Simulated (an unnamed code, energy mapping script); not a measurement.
# CrB2: energy mapping under PBE, part 2 of 2

Aim: the exchange couplings of CrB2 from the energies of a few collinear orders, and the ordering temperature that they give.

PBE; plane waves, collinear spin, no spin–orbit coupling.

So far. Step 10 (Run 8 (uncompensated ++−; cell D, 9 atoms)): The run ends ferrimagnetic, 17.30 meV a magnetic atom above the parallel order of its cell (energies taken at zero occupation width, not the printed F). Step 11 (Parallel start in cell E (9 atoms)): The run ends ferromagnetic. For each magnetic atom its energy differs from the parallel run of the first cell by -0.01 meV, an error that one common reference would have brought in.

In doubt: warnings of the run leave room for a lower electronic state (step 12), so energies may not be the lowest and differences between runs may mislead.

**12. Run 10 (uncompensated ++−; cell E, 9 atoms)**

This order reverses 0 of the 6 neighbours at 2.97 Å, 1.33 of the 2 neighbours at 3.07 Å and 8 of the 12 neighbours at 4.27 Å, counted for an average magnetic atom.

File input.yaml:

```yaml
crystal:
  lattice:
    - [2.97, 0.0, 0.0]
    - [-1.485, 2.572095449, 0.0]
    - [0.0, 0.0, 9.21]
  atoms:
    - { symbol: Cr, position: [0.0, 0.0, 0.0], spin: 2.5 }
    - { symbol: Cr, position: [0.0, 0.0, 0.333333333], spin: 2.5 }
    - { symbol: Cr, position: [0.0, 0.0, 0.666666667], spin: -2.5 }
    - { symbol: B, position: [0.333333333, 0.666666667, 0.166666667] }
    - { symbol: B, position: [0.333333333, 0.666666667, 0.5] }
    - { symbol: B, position: [0.333333333, 0.666666667, 0.833333333] }
    - { symbol: B, position: [0.666666667, 0.333333333, 0.166666667] }
    - { symbol: B, position: [0.666666667, 0.333333333, 0.5] }
    - { symbol: B, position: [0.666666667, 0.333333333, 0.833333333] }
magnetization:
  spin_polarized: true
kpoints:
  mp_grid: { grid: [15, 15, 5] }
hamiltonian:
  xc: pbe
scf:
  occupations: { method: fermi_dirac, width: 0.1 }
output:
  eigenvalues: true
```

Command:

```bash
dft run input.yaml --threads 4 --pin off --max-ram 8192MiB --backend cpu --events-out ev --progress --plain --runs-dir out
```

Run time: 37 s. Hardware: 4 threads of Arm Neoverse N1, shared host; peak memory 0.68 GiB; 2.2 min of CPU time.

The run ends ferrimagnetic, 18.38 meV a magnetic atom above the parallel order of its cell (energies taken at zero occupation width, not the printed F).

**13. Mapping onto a Heisenberg model**

Each energy difference is a sum of couplings weighted by the pairs that the order reverses. A few near shells are fitted to the differences by least squares. Energies are those extrapolated to zero occupation width, not the free energies F.

The orders side by side; each is measured from the parallel order in the same cell and on the same mesh:

```
                      order  atoms  energy (meV a magnetic atom)  moments (μB)  moments kept as typed  opposed neighbours at 2.97, 3.07, 4.27 Å
         parallel in cell A      6                          0.00          1.15                    yes                                   0, 0, 0
   compensated +− in cell A      6                          7.63          1.27                    yes                                   4, 2, 4
         parallel in cell B      6                          0.00          1.15                    yes                                   0, 0, 0
   compensated +− in cell B      6                         27.60          1.31                    yes                                  0, 2, 12
         parallel in cell C      6                          0.00          1.14                    yes                                   0, 0, 0
   compensated +− in cell C      6                        -45.66          1.24                    yes                                   4, 0, 8
         parallel in cell D      9                          0.00          1.15                    yes                                   0, 0, 0
uncompensated ++− in cell D      9                         17.30  0.96 to 1.08                    yes                                4, 1.33, 4
         parallel in cell E      9                          0.00          1.15                    yes                                   0, 0, 0
uncompensated ++− in cell E      9                         18.38  1.10 to 1.43                    yes                                0, 1.33, 8
```

Couplings from the energies, with E = −Σ J e·e over ordered pairs:

```
 pair  distance (Å)  neighbours  J (meV)
Cr–Cr          2.97           6   -0.940
Cr–Cr          3.07           2     11.7
Cr–Cr          4.27          12   -0.803
Cr–Cr          5.14           6    -3.16
```

Adding the shell at 6.14 Å gives -0.94, 12, -0.80, -3.2 and -0.0085 meV and a mean-field temperature of 270 K, an exact solve that tests nothing.

Limits of this fit: moments change by up to 24 % between orders; near shells that these orders cannot separate enter the values.

In mean field these couplings order at 270 K, and give a Curie–Weiss temperature of -83.6 K.

**14. Monte Carlo**

Mean field ignores fluctuations and overstates the ordering temperature, so the model is also sampled. The heat capacity peaks where order sets in.

Classical unit spins with these couplings on 8×8×4 copies of a cell that holds the lowest order (512 spins), heat-bath sweeps, cooled from random directions, 1412 sweeps to settle and 4238 measured at each temperature, averaged over 4 runs.

```
T (K)  order along the lowest pattern  net moment  heat capacity (k_B a spin)
 32.4                            0.70        0.01                        1.04
 55.5                            0.66        0.02                        1.08
 90.1                            0.58        0.02                        1.25
  113                            0.41        0.02                        1.40
  136                            0.26        0.02                        1.81
  171                            0.15        0.03                        1.21
  194                            0.12        0.03                        0.90
  217                            0.10        0.03                        0.70
  240                            0.09        0.03                        0.54
  274                            0.08        0.03                        0.41
  297                            0.07        0.03                        0.35
```

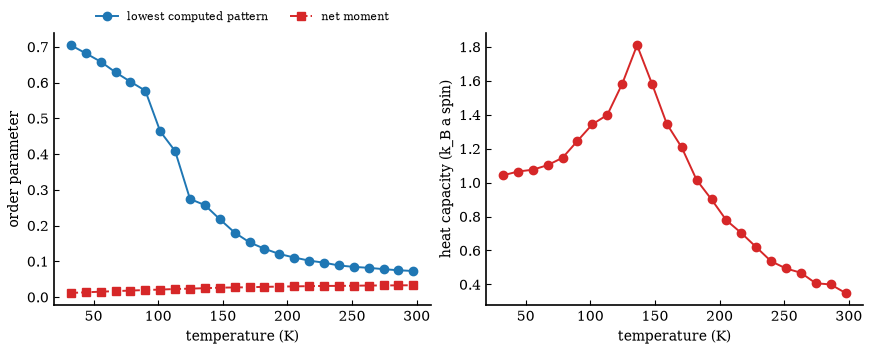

Order parameter and heat capacity against temperature.

The smoothed heat capacity peaks at 136 K. The order column follows one pattern alone; equivalent domains or another pattern share the rest.

**15. Outcome**

* lowest order tried: compensated +− in cell C
* largest fitted value (a combination of shells), Cr–Cr at 3.07 Å: 11.7 meV
* ordering temperature, mean field: 270 K
* heat-capacity peak, Monte Carlo: 136 K

What this shows: Of the orders tried, CrB2 prefers the order “compensated +− in cell C” under PBE, with 4 of 6 neighbours at 2.97 Å, 0 of 2 neighbours at 3.07 Å and 8 of 12 neighbours at 4.27 Å opposed, and the heat capacity of the fitted model peaks near 136 K (Monte Carlo, classical spins). The largest fitted coupling is the Cr–Cr pair at 3.07 Å, ferromagnetic at 12 meV. The orders also reverse pairs at 5.94 Å, which are not fitted, so the fitted values hold their part too. With 5 differences for 4 couplings the fit misses by 0.016 meV at most, a small part of the spread. In the fitted orders moments change by up to 24 % against the parallel run of the same cell, so a model of fixed spins is doubtful here. Every order is gapless on its mesh at this level. In a metal exchange reaches farther, and a short model of fixed moments is less apt. Monte Carlo puts the peak at 0.50 of the mean-field temperature, since mean field leaves out fluctuations. In tests on simple cubic and body-centred models such peaks lay 5 to 6 % under the bulk value.

Computed beside measured:

```
                             quantity  measured  PBE, Monte Carlo
ordering temperature (spin model) (K)      88.5     136 (+53.4 %)
```

Measured values from arxiv:1412.1629 (2014).

Verdict: The ordering temperature is off by +53.4 %. No cell relaxation is part of this session.

[Logs and program files are shortened in this print: banners, set-up blocks, solver, clock and traceback lines can be left out without a mark of their own.]

[Logs are printed without paths, hosts, clocks, repeated set-up lines and the standing remarks that a program may print on its own settings, such as how far it seeks lower states.]

[Hosts, paths, dates, database ids (printed as entryN), source tags and the programs' standing remarks are cut or masked in the printed files.]

[Where a cell is said to come from a database of computed structures, the database is the Materials Project.]
